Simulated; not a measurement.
## Single-point calculation of CuSi₆ (part 1 of 3)

The run: single-point calculation of CuSi₆ (slab, 7 atoms in the cell). Method and program: DFT PBE, scalar-relativistic, plane waves, PAW, PAW set soft_1, spin-polarised.

The structure derives from an entry of the Crystallography Open Database. Figures and captions count atoms from 1; the log counts them from 0 in places.

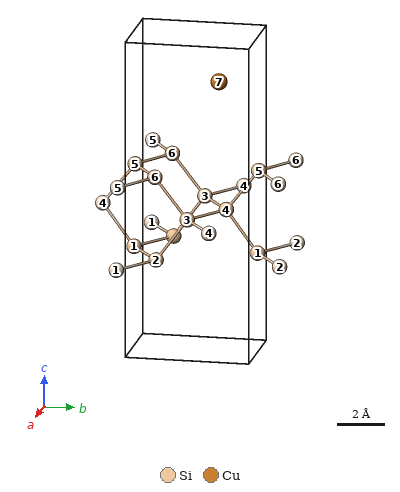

Fig. 1: The input geometry (ball-and-stick view of the cell of the calculation, with the vacuum cut short, seen slightly off an axis; neighbours outside the cell are drawn fainter; atoms are numbered from 1 in the order of the input). An atom can appear more than once, as a periodic image.

**The input**
```yaml
crystal:
  lattice:
    - [3.8675355481, 0.0, 0.0]
    - [0.0, 5.4695212251, 0.0]
    - [0.0, 0.0, 20.7238421839]
  atoms:
    - { symbol: Si, position: [0.5, 0.0, 0.1930144017] }
    - { symbol: Si, position: [0.0, 0.25, 0.1930144017] }
    - { symbol: Si, position: [0.0, 0.5024402177, 0.2841169889] }
    - { symbol: Si, position: [0.5, 0.7475597823, 0.2841169889] }
    - { symbol: Si, position: [0.5, 0.0098635002, 0.3727031945] }
    - { symbol: Si, position: [0.0, 0.2401364998, 0.3727031945] }
    - { symbol: Cu, position: [1.125, 0.6348635002, 0.54110826], spin: 1.0 }
basis:
  ecutwfc: 420
kpoints:
  mp_grid: { grid: [7, 5, 1] }
hamiltonian:
  xc: pbe
  pseudopotentials: { kind: paw, paw: { folder: soft_1 } }
scf:
  occupations: { method: gaussian, width: 0.05 }
output:
  forces: true
  eigenvalues: true
  populations: true
magnetization:
  spin_polarized: true
efield:
  axis: 3
  dipole_correction: true
  ramp_width: 0.04
```

Run as:
```bash
dft run input.yaml --threads 1 --pin off --max-ram 3072MiB --backend cpu --events-out ev --progress --plain --runs-dir out
```

**Log**
```
Engine: dft, aarch64-unknown-linux-gnu
Pseudopotentials: kind: paw
Pseudopotential: Si, paw, valence charge 4, recommended cutoff 420 eV (normal), [file]
Pseudopotential: Cu, paw, valence charge 19, recommended cutoff 420 eV (normal), [file]
Functional definition: PBE
  parameter kappa = 0.804
  parameter beta = 0.06672455060314922
  exchange = pbe_x(kappa = kappa, mu = beta*pi^2/3)
  correlation = pbe_c(beta = beta)
Crystal: 7 atoms, lattice volume = 438.383 Å³
Basis set: ecut = 420 eV, 8587 PW (Γ), exchange–correlation on 54×80×288 points (8 copies of the dense FFT grid, shifted against one another)
Bands: 29, of which v1, the nominal top of the filled ones, is band 22 counted from 1 (21 counted from 0)
Symmetry: 1 space group operations
k-points: 18 of 35 (time reversal used)
Non-local potential: Si, projectors of the file, l = 0: 2, l = 1: 2, l = 2: 1
Non-local potential: Cu, projectors of the file, l = 0: 3, l = 1: 2, l = 2: 3, l = 3: 1
PAW form: soft (Blöchl's): semilocal exchange-correlation on the pseudo side does not see the compensation charge
PAW one-centre angular grid: Si, 110 points (default); XC on 64 Gauss nodes
PAW one-centre angular grid: Cu, 590 points (default); XC on 64 Gauss nodes
Starting moments: Σ|m| = 1 μB on 1 of 7 sites
Initial wavefunctions: pseudopotential atomic-orbital guess
Functional: x = pbe(κ = 0.804, μ = 0.2195149727645171), c = pbe(β = 0.06672455060314922)
```

Time and hardware: the PBE single point behind this (7 atoms in its input) needed 2.8 min of wall time on one thread of Arm Neoverse V1, with a peak memory of 0.77 GiB. The host was shared with other jobs. The program was a development build.
